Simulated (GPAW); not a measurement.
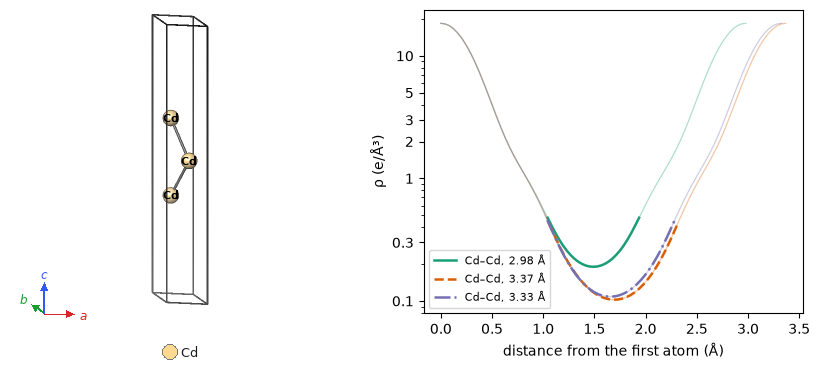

The picture shows: Cd (slab). Valence charge density (pseudo) along straight lines between neighbouring atoms. Thin, pale parts lie inside the atomic spheres. The structure is drawn too.

Level of theory: Kohn-Sham DFT of a periodic cell, BEEF-vdW, GPAW PAW data sets (gpaw-data 1.2.1) in GPAW.

Core electrons are frozen (PAW), and the valence fields are smoothed inside the atomic spheres.

What can be read from the curves?

Cd–Cd (2.98 Å): the density is about 0.19 e/Å³ at the midpoint.
Cd–Cd (3.37 Å): ρ at the midpoint is about 0.1 e/Å³.
Cd–Cd (3.33 Å): the density is about 0.11 e/Å³ at the midpoint.

The BEEF-vdW relaxation behind this (3 atoms in its input) needed 25 min of wall time on one thread of Arm Neoverse V1. The host was shared with other jobs, which can slow a run.
